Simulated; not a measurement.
# C3H12InN3: single points with varied inputs

How do the results and run time of C3H12InN3 respond when the settings are drawn wide?

Computed with an electronic-structure code, Gaussian basis. Level: the settings change from run to run.

### Step 1. The geometry

The geometry comes from an earlier relaxation with PBE0-D4 in a triple-zeta def2 set; it is a stationary point, not always the lowest conformer. In takes a core potential in def2 sets; no spin-orbit term is included.

SMILES `C[NH][In]([NH]C)[NH]C`, 19 atoms, charge 0, spin multiplicity 1.

Atoms are counted from 1 here; the program's logs count them from 0.

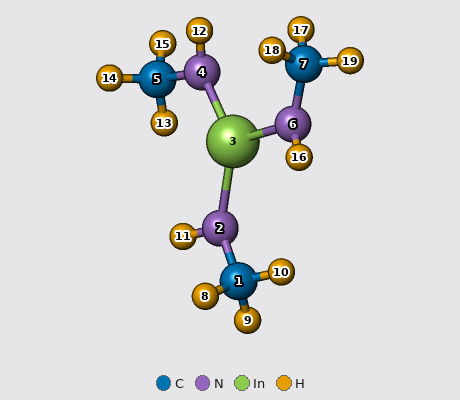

The structure; carbon blue, nitrogen purple, indium green, hydrogen amber; atoms are numbered from 1 in the order of the file.

Coordinates:

```
C     0.5888    2.9825    0.4186
N     0.5802    1.8667   -0.5013
In   -0.0006   -0.0006   -0.0006
N     0.1034   -1.4739   -1.3764
C     0.8848   -1.3900   -2.5903
N    -1.0826   -0.2849    1.6793
C    -1.5114   -1.5820    2.1536
H     1.4964    3.0606    1.0355
H     0.4748    3.9348   -0.1141
H    -0.2602    2.9095    1.1042
H     1.3013    1.9462   -1.2014
H     0.0315   -2.4201   -1.0357
H     0.8640   -0.3681   -2.9795
H     1.9424   -1.6701   -2.4745
H     0.4634   -2.0287   -3.3766
H    -0.9272    0.3636    2.4354
H    -1.7565   -2.2286    1.3063
H    -0.7669   -2.1159    2.7627
H    -2.4256   -1.5007    2.7548
```

### Step 2. PBE-QIDH/def2-TZVP

This run has multiplicity 3, high accuracy.

in.yaml reads:

```yaml
crystal:
  periodic: [false, false, false]
  atoms:
    - {symbol: C, position_ang: [0.588829, 2.982481, 0.418629]}
    - {symbol: N, position_ang: [0.580219, 1.866658, -0.501258]}
    - {symbol: In, position_ang: [-0.000566, -0.000587, -0.000639]}
    - {symbol: N, position_ang: [0.103357, -1.473924, -1.376382]}
    - {symbol: C, position_ang: [0.884829, -1.389997, -2.590308]}
    - {symbol: N, position_ang: [-1.082588, -0.284946, 1.679313]}
    - {symbol: C, position_ang: [-1.511422, -1.582004, 2.153596]}
    - {symbol: H, position_ang: [1.496434, 3.060562, 1.035476]}
    - {symbol: H, position_ang: [0.474759, 3.934803, -0.114119]}
    - {symbol: H, position_ang: [-0.260181, 2.909478, 1.104201]}
    - {symbol: H, position_ang: [1.301292, 1.946197, -1.201390]}
    - {symbol: H, position_ang: [0.031500, -2.420107, -1.035748]}
    - {symbol: H, position_ang: [0.863971, -0.368101, -2.979475]}
    - {symbol: H, position_ang: [1.942405, -1.670146, -2.474544]}
    - {symbol: H, position_ang: [0.463376, -2.028699, -3.376553]}
    - {symbol: H, position_ang: [-0.927198, 0.363563, 2.435433]}
    - {symbol: H, position_ang: [-1.756470, -2.228643, 1.306284]}
    - {symbol: H, position_ang: [-0.766942, -2.115881, 2.762730]}
    - {symbol: H, position_ang: [-2.425625, -1.500708, 2.754763]}
basis:
  gaussian: {orbitals: def2-TZVP}
magnetization: {spin_polarized: true, initial_magnetization: 2}
hamiltonian: {xc: {name: PBE-QIDH}}
accuracy: high
output: {forces: true}
```

Launch:

```bash
dft run in.yaml --threads 2 --pin off --events-out ev --progress --plain --max-ram 22528MiB --backend cuda --devices 0, --max-vram 18GiB
```

What it wrote:

```text
Functional definition: PBE-QIDH
  name "PBE-QIDH"
  cite "Brémond, Sancho-García, Pérez-Jiménez & Adamo, J. Chem. Phys. 141, 031101 (2014) doi:10.1063/1.4890314"
  cite "Perdew, Burke & Ernzerhof, Phys. Rev. Lett. 77, 3865 (1996) doi:10.1103/PhysRevLett.77.3865"
  parameter a = 3^(-1/3)
  parameter c = 1/3
  exchange = (1 - a)*pbe_x + a*exact_x
  correlation = (1 - c)*pbe_c + c*(mp2_os + mp2_ss)
6049 factors; integrals over basis functions are off by at most 2.2e-7 eV
mean field evaluation 1: about -12907.4496 eV, gradient 4.8e1 eV
mean field evaluation 2: about -12907.6065 eV, gradient 4.8e1 eV
mean field evaluation 4: about -12917.8413 eV, gradient 8.4e0 eV
mean field evaluation 8: about -12918.6101 eV, gradient 1.8e0 eV
mean field evaluation 16: about -12918.7459 eV, gradient 6.3e-2 eV
mean field evaluation 32: about -12918.7460 eV, gradient 2.6e-5 eV
mean field -12918.74601143 eV, -474.7551592794 hartree, gradient 5.1e-8 eV, S^2 2.013723; 2 other end points of the search recorded, 0 dependent functions left out
10 core orbitals not correlated: weight in the atoms' cores, before any rotation towards them, 1.000 or more for the frozen orbitals, at most 0.000 for the correlated occupied ones
reference -12918.74601379 eV, -474.7551593662 hartree; 27, 25 occupied and 271, 273 virtual orbitals, 6049 factors
second order -42.77113883 eV of doubles, -0.00000000 eV of singles
the calculation of the forces begins
Total energy: -12933.00306007 eV, -475.2790961531 hartree
Atom 0 at     0.588829     2.982481     0.418629 Å, force     0.013655     0.075932    -0.215393 eV/Å
Atom 1 at     0.580219     1.866658    -0.501258 Å, force    -0.307654     0.678831    -0.217810 eV/Å
Atom 2 at    -0.000566    -0.000587    -0.000639 Å, force     3.318907     0.101547    -1.911141 eV/Å
Atom 3 at     0.103357    -1.473924    -1.376382 Å, force    -0.377572    -0.286929    -0.617533 eV/Å
Atom 4 at     0.884829    -1.389997    -2.590308 Å, force    -0.088712    -0.047408    -0.147457 eV/Å
Atom 5 at    -1.082588    -0.284946     1.679313 Å, force    -2.130508    -1.633712     2.703103 eV/Å
Atom 6 at    -1.511422    -1.582004     2.153596 Å, force    -0.908175    -0.249157    -0.384625 eV/Å
Atom 7 at     1.496434     3.060562     1.035476 Å, force    -0.115357    -0.071896    -0.082146 eV/Å
Atom 8 at     0.474759     3.934803    -0.114119 Å, force    -0.005544    -0.090516     0.118941 eV/Å
Atom 9 at    -0.260181     2.909478     1.104201 Å, force     0.102805     0.013425    -0.035273 eV/Å
Atom 10 at     1.301292     1.946197    -1.201390 Å, force    -0.056574    -0.012610     0.054659 eV/Å
Atom 11 at     0.031500    -2.420107    -1.035748 Å, force     0.056441     0.098863    -0.014741 eV/Å
Atom 12 at     0.863971    -0.368101    -2.979475 Å, force     0.007075    -0.119431     0.068633 eV/Å
Atom 13 at     1.942405    -1.670146    -2.474544 Å, force    -0.159240     0.046402     0.050062 eV/Å
Atom 14 at     0.463376    -2.028699    -3.376553 Å, force     0.090915     0.089247     0.048129 eV/Å
Atom 15 at    -0.927198     0.363563     2.435433 Å, force    -0.069479     0.453105     0.572632 eV/Å
Atom 16 at    -1.756470    -2.228643     1.306284 Å, force     0.218463     0.211228     0.087618 eV/Å
Atom 17 at    -0.766942    -2.115881     2.762730 Å, force     0.126535     0.578143    -0.128001 eV/Å
Atom 18 at    -2.425625    -1.500708     2.754763 Å, force     0.284018     0.164935     0.050343 eV/Å
Dipole moment:    -0.625158    -0.324506     0.698738 e Å
```

Run time: 35 s. Hardware: 1 × H100 (card shared with other runs) with 2 threads of AMD EPYC 7R13, shared host; peak host memory 4.6 GiB.

Largest force 3.831 eV/Å, dipole 4.77 D, ⟨S²⟩ 2.014.

### Step 3. wPBEh/def2-TZVP

Set apart from the defaults: the search for lower states set to full.

Changes to in.yaml since step 2:

```diff
@@ -24,5 +24,4 @@
   gaussian: {orbitals: def2-TZVP}
-magnetization: {spin_polarized: true, initial_magnetization: 2}
-hamiltonian: {xc: {name: PBE-QIDH}}
-accuracy: high
+hamiltonian: {xc: {name: wPBEh}}
+scf: {lower_state_search: full}
 output: {forces: true}
```

The command is unchanged.

What it wrote:

```text
Functional definition: wPBEh
  name "wPBEh"
  cite "Heyd, Scuseria & Ernzerhof, J. Chem. Phys. 118, 8207 (2003) doi:10.1063/1.1564060"
  cite "Krukau, Vydrov, Izmaylov & Scuseria, J. Chem. Phys. 125, 224106 (2006) doi:10.1063/1.2404663"
  cite "Heyd & Scuseria, J. Chem. Phys. 120, 7274 (2004) doi:10.1063/1.1668634"
  cite "Ernzerhof & Perdew, J. Chem. Phys. 109, 3313 (1998) doi:10.1063/1.476928"
  cite "Perdew, Burke & Ernzerhof, Phys. Rev. Lett. 77, 3865 (1996) doi:10.1103/PhysRevLett.77.3865"
  parent pbe
  parameter a = 0.25
  parameter omega = 0.11/bohr
  exchange = wpbe_x - a*pbe_x_sr(omega) + a*exact_x_sr(omega)
  correlation = pbe_c
2014 factors; their error is unknown
152 factors; integrals over basis functions are off by at most 2.7e-7 eV
mean field evaluation 1: about -12917.7952 eV, gradient 1.1e2 eV
mean field evaluation 2: about -12863.6432 eV, gradient 1.8e2 eV
mean field evaluation 4: about -12944.3595 eV, gradient 1.1e1 eV
mean field evaluation 8: about -12944.6014 eV, gradient 1.5e-1 eV
mean field evaluation 16: about -12944.6309 eV, gradient 5.3e-4 eV
mean field evaluation 32: about -12907.3199 eV, gradient 7.9e1 eV
mean field -12944.63090960 eV, -475.7064117419 hartree, gradient 3.7e-5 eV, S^2 0.000000; 0 other end points of the search recorded, 0 dependent functions left out
the calculation of the forces begins
reference -12944.63097871 eV, -475.7064142817 hartree; 36, 36 occupied and 272, 272 virtual orbitals, 2014 factors
Total energy: -12944.63097871 eV, -475.7064142817 hartree
Atom 0 at     0.588829     2.982481     0.418629 Å, force    -0.002802     0.022585     0.013752 eV/Å
Atom 1 at     0.580219     1.866658    -0.501258 Å, force     0.026465     0.063516    -0.021473 eV/Å
Atom 2 at    -0.000566    -0.000587    -0.000639 Å, force     0.019439    -0.004271     0.008787 eV/Å
Atom 3 at     0.103357    -1.473924    -1.376382 Å, force     0.004266    -0.058152    -0.043963 eV/Å
Atom 4 at     0.884829    -1.389997    -2.590308 Å, force     0.010252     0.000682    -0.024838 eV/Å
Atom 5 at    -1.082588    -0.284946     1.679313 Å, force    -0.034823    -0.005042     0.063670 eV/Å
Atom 6 at    -1.511422    -1.582004     2.153596 Å, force    -0.012171    -0.022546     0.008613 eV/Å
Atom 7 at     1.496434     3.060562     1.035476 Å, force    -0.006424     0.002154    -0.006405 eV/Å
Atom 8 at     0.474759     3.934803    -0.114119 Å, force     0.001887    -0.004680     0.003452 eV/Å
Atom 9 at    -0.260181     2.909478     1.104201 Å, force     0.009306     0.004389    -0.005845 eV/Å
Atom 10 at     1.301292     1.946197    -1.201390 Å, force    -0.007477    -0.002755     0.004543 eV/Å
Atom 11 at     0.031500    -2.420107    -1.035748 Å, force    -0.001531     0.009079    -0.000981 eV/Å
Atom 12 at     0.863971    -0.368101    -2.979475 Å, force     0.001745    -0.011719     0.000747 eV/Å
Atom 13 at     1.942405    -1.670146    -2.474544 Å, force    -0.009004    -0.000255    -0.002696 eV/Å
Atom 14 at     0.463376    -2.028699    -3.376553 Å, force     0.003652     0.002802     0.004158 eV/Å
Atom 15 at    -0.927198     0.363563     2.435433 Å, force    -0.001451    -0.003208    -0.008069 eV/Å
Atom 16 at    -1.756470    -2.228643     1.306284 Å, force     0.000637     0.004123     0.010966 eV/Å
Atom 17 at    -0.766942    -2.115881     2.762730 Å, force    -0.007692     0.004304    -0.002356 eV/Å
Atom 18 at    -2.425625    -1.500708     2.754763 Å, force     0.005726    -0.001005    -0.002061 eV/Å
Dipole moment:     0.298949    -0.081681     0.147737 e Å
```

Wall time 3.9 s (1 × H100 (card shared with other runs) with 2 threads of AMD EPYC 7R13, shared host); peak host memory 0.92 GiB.

Largest force 0.073 eV/Å, dipole 1.65 D.

### Step 4. rPW86-PBE/x2c-TZVPPall

Changes to in.yaml since step 3:

```diff
@@ -23,5 +23,4 @@
 basis:
-  gaussian: {orbitals: def2-TZVP}
-hamiltonian: {xc: {name: wPBEh}}
-scf: {lower_state_search: full}
+  gaussian: {orbitals: x2c-TZVPPall}
+hamiltonian: {xc: {name: rPW86-PBE}}
 output: {forces: true}
```

Same command.

What it wrote:

```text
Functional definition: rPW86-PBE
  name "rPW86-PBE"
  cite "Murray, Lee & Langreth, J. Chem. Theory Comput. 5, 2754 (2009) doi:10.1021/ct900365q"
  cite "Perdew, Burke & Ernzerhof, Phys. Rev. Lett. 77, 3865 (1996) doi:10.1103/PhysRevLett.77.3865"
  parent pbe
  exchange = rpw86_x
  correlation = pbe_c
2266 factors; their error is unknown
mean field evaluation 1: about -167829.9735 eV, gradient 1.4e2 eV
mean field evaluation 2: about -167673.0124 eV, gradient 2.7e2 eV
mean field evaluation 4: about -167870.1381 eV, gradient 3.0e1 eV
mean field evaluation 8: about -167871.8434 eV, gradient 3.9e-1 eV
mean field evaluation 16: about -167871.7985 eV, gradient 3.3e-3 eV
mean field -167871.79851036 eV, -6169.1748076638 hartree, gradient 5.7e-5 eV, S^2 0.000000; 0 other end points of the search recorded, 0 dependent functions left out
the calculation of the forces begins
reference -167871.79866616 eV, -6169.1748133896 hartree; 50, 50 occupied and 364, 364 virtual orbitals, 2266 factors
Total energy: -167871.79866616 eV, -6169.1748133896 hartree
Relativity: scalar
Atom 0 at     0.588829     2.982481     0.418629 Å, force    -0.003667     0.299845     0.239785 eV/Å
Atom 1 at     0.580219     1.866658    -0.501258 Å, force    -0.008100     0.281685    -0.342883 eV/Å
Atom 2 at    -0.000566    -0.000587    -0.000639 Å, force     0.263748    -0.071176     0.129659 eV/Å
Atom 3 at     0.103357    -1.473924    -1.376382 Å, force    -0.250766    -0.318653    -0.182885 eV/Å
Atom 4 at     0.884829    -1.389997    -2.590308 Å, force     0.200600     0.022153    -0.326795 eV/Å
Atom 5 at    -1.082588    -0.284946     1.679313 Å, force    -0.319830     0.193425     0.239707 eV/Å
Atom 6 at    -1.511422    -1.582004     2.153596 Å, force    -0.121428    -0.342653     0.124517 eV/Å
Atom 7 at     1.496434     3.060562     1.035476 Å, force     0.095328     0.037118     0.080566 eV/Å
Atom 8 at     0.474759     3.934803    -0.114119 Å, force    -0.003995     0.119736    -0.052035 eV/Å
Atom 9 at    -0.260181     2.909478     1.104201 Å, force    -0.078513     0.002347     0.076972 eV/Å
Atom 10 at     1.301292     1.946197    -1.201390 Å, force     0.180160     0.006666    -0.191442 eV/Å
Atom 11 at     0.031500    -2.420107    -1.035748 Å, force    -0.031502    -0.240695     0.100909 eV/Å
Atom 12 at     0.863971    -0.368101    -2.979475 Å, force     0.009128     0.098867    -0.047159 eV/Å
Atom 13 at     1.942405    -1.670146    -2.474544 Å, force     0.124853    -0.031922    -0.017540 eV/Å
Atom 14 at     0.463376    -2.028699    -3.376553 Å, force    -0.034847    -0.078316    -0.098459 eV/Å
Atom 15 at    -0.927198     0.363563     2.435433 Å, force     0.041789     0.182686     0.184947 eV/Å
Atom 16 at    -1.756470    -2.228643     1.306284 Å, force    -0.024172    -0.075907    -0.075989 eV/Å
Atom 17 at    -0.766942    -2.115881     2.762730 Å, force     0.064180    -0.082559     0.077788 eV/Å
Atom 18 at    -2.425625    -1.500708     2.754763 Å, force    -0.102965    -0.002645     0.080337 eV/Å
Dipole moment:     0.258978    -0.070781     0.128015 e Å
```

Wall time 5 s (1 × H100 (card shared with other runs) with 2 threads of AMD EPYC 7R13, shared host); peak host memory 1 GiB.

Largest force 0.445 eV/Å, dipole 1.43 D.

### Step 5. wPBEh/STO-3G

Set apart from the defaults: coordinates scaled by 0.96, finite nuclei, high accuracy.

in.yaml reads:

```yaml
crystal:
  periodic: [false, false, false]
  atoms:
    - {symbol: C, position_ang: [0.565276, 2.863182, 0.401884]}
    - {symbol: N, position_ang: [0.557010, 1.791991, -0.481208]}
    - {symbol: In, position_ang: [-0.000543, -0.000563, -0.000614]}
    - {symbol: N, position_ang: [0.099222, -1.414967, -1.321327]}
    - {symbol: C, position_ang: [0.849436, -1.334397, -2.486696]}
    - {symbol: N, position_ang: [-1.039284, -0.273548, 1.612141]}
    - {symbol: C, position_ang: [-1.450965, -1.518724, 2.067452]}
    - {symbol: H, position_ang: [1.436577, 2.938139, 0.994057]}
    - {symbol: H, position_ang: [0.455769, 3.777411, -0.109554]}
    - {symbol: H, position_ang: [-0.249774, 2.793099, 1.060033]}
    - {symbol: H, position_ang: [1.249240, 1.868349, -1.153334]}
    - {symbol: H, position_ang: [0.030240, -2.323303, -0.994318]}
    - {symbol: H, position_ang: [0.829412, -0.353376, -2.860296]}
    - {symbol: H, position_ang: [1.864709, -1.603340, -2.375562]}
    - {symbol: H, position_ang: [0.444841, -1.947551, -3.241491]}
    - {symbol: H, position_ang: [-0.890110, 0.349020, 2.338016]}
    - {symbol: H, position_ang: [-1.686212, -2.139497, 1.254033]}
    - {symbol: H, position_ang: [-0.736264, -2.031245, 2.652221]}
    - {symbol: H, position_ang: [-2.328600, -1.440679, 2.644573]}
basis:
  gaussian: {orbitals: STO-3G, nuclear_model: gaussian}
hamiltonian: {xc: {name: wPBEh}}
accuracy: high
```

Launch:

```bash
dft run in.yaml --threads 2 --pin off --events-out ev --progress --plain --max-ram 22528MiB --backend cpu
```

What it wrote:

```text
Functional definition: wPBEh
  name "wPBEh"
  cite "Heyd, Scuseria & Ernzerhof, J. Chem. Phys. 118, 8207 (2003) doi:10.1063/1.1564060"
  cite "Krukau, Vydrov, Izmaylov & Scuseria, J. Chem. Phys. 125, 224106 (2006) doi:10.1063/1.2404663"
  cite "Heyd & Scuseria, J. Chem. Phys. 120, 7274 (2004) doi:10.1063/1.1668634"
  cite "Ernzerhof & Perdew, J. Chem. Phys. 109, 3313 (1998) doi:10.1063/1.476928"
  cite "Perdew, Burke & Ernzerhof, Phys. Rev. Lett. 77, 3865 (1996) doi:10.1103/PhysRevLett.77.3865"
  parent pbe
  parameter a = 0.25
  parameter omega = 0.11/bohr
  exchange = wpbe_x - a*pbe_x_sr(omega) + a*exact_x_sr(omega)
  correlation = pbe_c
1491 factors; integrals over basis functions are off by at most 1.9e-8 eV
110 factors; integrals over basis functions are off by at most 1.3e-9 eV
mean field evaluation 1: about -162350.3324 eV, gradient 3.4e1 eV
mean field evaluation 2: about -162349.1199 eV, gradient 3.9e1 eV
mean field evaluation 4: about -162354.0060 eV, gradient 3.8e-1 eV
mean field evaluation 8: about -162353.9797 eV, gradient 3.3e-2 eV
mean field evaluation 16: about -162353.9797 eV, gradient 1.1e-6 eV
mean field -162353.97970119 eV, -5966.3987065389 hartree, gradient 4.0e-8 eV, S^2 0.000000; 0 other end points of the search recorded, 0 dependent functions left out
reference -162353.97970476 eV, -5966.3987066701 hartree; 50, 50 occupied and 19, 19 virtual orbitals, 1491 factors
Total energy: -162353.97970476 eV, -5966.3987066701 hartree
```

Run time: 5 s. Hardware: 2 threads of AMD EPYC 7R13, shared host.

### Step 6. wB97X-V/def2-TZVP

Set apart from the defaults: multiplicity 3, relativity set to none, the search for lower states set to full.

in.yaml reads:

```yaml
crystal:
  periodic: [false, false, false]
  atoms:
    - {symbol: C, position_ang: [0.588829, 2.982481, 0.418629]}
    - {symbol: N, position_ang: [0.580219, 1.866658, -0.501258]}
    - {symbol: In, position_ang: [-0.000566, -0.000587, -0.000639]}
    - {symbol: N, position_ang: [0.103357, -1.473924, -1.376382]}
    - {symbol: C, position_ang: [0.884829, -1.389997, -2.590308]}
    - {symbol: N, position_ang: [-1.082588, -0.284946, 1.679313]}
    - {symbol: C, position_ang: [-1.511422, -1.582004, 2.153596]}
    - {symbol: H, position_ang: [1.496434, 3.060562, 1.035476]}
    - {symbol: H, position_ang: [0.474759, 3.934803, -0.114119]}
    - {symbol: H, position_ang: [-0.260181, 2.909478, 1.104201]}
    - {symbol: H, position_ang: [1.301292, 1.946197, -1.201390]}
    - {symbol: H, position_ang: [0.031500, -2.420107, -1.035748]}
    - {symbol: H, position_ang: [0.863971, -0.368101, -2.979475]}
    - {symbol: H, position_ang: [1.942405, -1.670146, -2.474544]}
    - {symbol: H, position_ang: [0.463376, -2.028699, -3.376553]}
    - {symbol: H, position_ang: [-0.927198, 0.363563, 2.435433]}
    - {symbol: H, position_ang: [-1.756470, -2.228643, 1.306284]}
    - {symbol: H, position_ang: [-0.766942, -2.115881, 2.762730]}
    - {symbol: H, position_ang: [-2.425625, -1.500708, 2.754763]}
basis:
  gaussian: {orbitals: def2-TZVP}
magnetization: {spin_polarized: true, initial_magnetization: 2}
hamiltonian: {xc: {name: wB97X-V}, pseudopotentials: {relativity: none}}
scf: {lower_state_search: full}
```

Launch:

```bash
dft run in.yaml --threads 2 --pin off --events-out ev --progress --plain --max-ram 22528MiB --backend cuda --devices 0, --max-vram 18GiB
```

What it wrote:

```text
Functional definition: wB97X-V
  name "wB97X-V"
  cite "Mardirossian & Head-Gordon, Phys. Chem. Chem. Phys. 16, 9904 (2014) doi:10.1039/C3CP54374A"
  cite "Becke, J. Chem. Phys. 107, 8554 (1997) doi:10.1063/1.475007"
  cite "Vydrov & Van Voorhis, J. Chem. Phys. 133, 244103 (2010) doi:10.1063/1.3521275"
  parameter omega = 0.3/bohr
  parameter cx = 0.167
  parameter cx1 = 0.603
  parameter cx2 = 1.194
  parameter css0 = 0.556
  parameter css1 = -0.257
  parameter cos0 = 1.219
  parameter cos1 = -1.850
  parameter b = 6.0
  parameter c = 0.01
  exchange = spin_sum(e_x_unif_sr(omega)*poly(b97_u_x, 1 - cx, cx1, cx2)) + cx*exact_x_sr(omega) + exact_x_lr(omega)
  correlation = spin_sum(e_c_pw_same_spin*poly(b97_u_same, css0, css1))
      + integral(e_c_pw_opposite_spin*poly(b97_u_opposite, cos0, cos1)) + vv10(b, c)
1985 factors; their error is unknown
546 factors; integrals over basis functions are off by at most 8.5e-6 eV
mean field evaluation 1: about -12933.6649 eV, gradient 5.4e1 eV
mean field evaluation 2: about -12933.4238 eV, gradient 5.5e1 eV
mean field evaluation 4: about -12945.8810 eV, gradient 3.8e0 eV
mean field evaluation 8: about -12946.0877 eV, gradient 7.2e-1 eV
mean field evaluation 16: about -12946.2007 eV, gradient 4.2e-1 eV
mean field evaluation 32: about -12946.2016 eV, gradient 3.5e-4 eV
mean field evaluation 64: about -12845.1074 eV, gradient 1.4e2 eV
mean field evaluation 96: about -12945.8709 eV, gradient 5.6e0 eV
mean field evaluation 128: about -12944.1874 eV, gradient 1.7e1 eV
mean field evaluation 160: about -12946.2016 eV, gradient 3.0e-5 eV
mean field evaluation 192: about -12946.1154 eV, gradient 5.5e-1 eV
mean field -12946.20157709 eV, -475.7641327075 hartree, gradient 4.2e-5 eV, S^2 2.008751; 17 other end points of the search recorded, 0 dependent functions left out
reference -12946.20157629 eV, -475.7641326782 hartree; 37, 35 occupied and 271, 273 virtual orbitals, 1985 factors
Total energy: -12946.20157629 eV, -475.7641326782 hartree
```

Wall time 45 s (1 × H100 (card shared with other runs) with 2 threads of AMD EPYC 7R13, shared host); peak host memory 1.1 GiB.

⟨S²⟩ 2.009.

(Continued in part 2 of 2.)
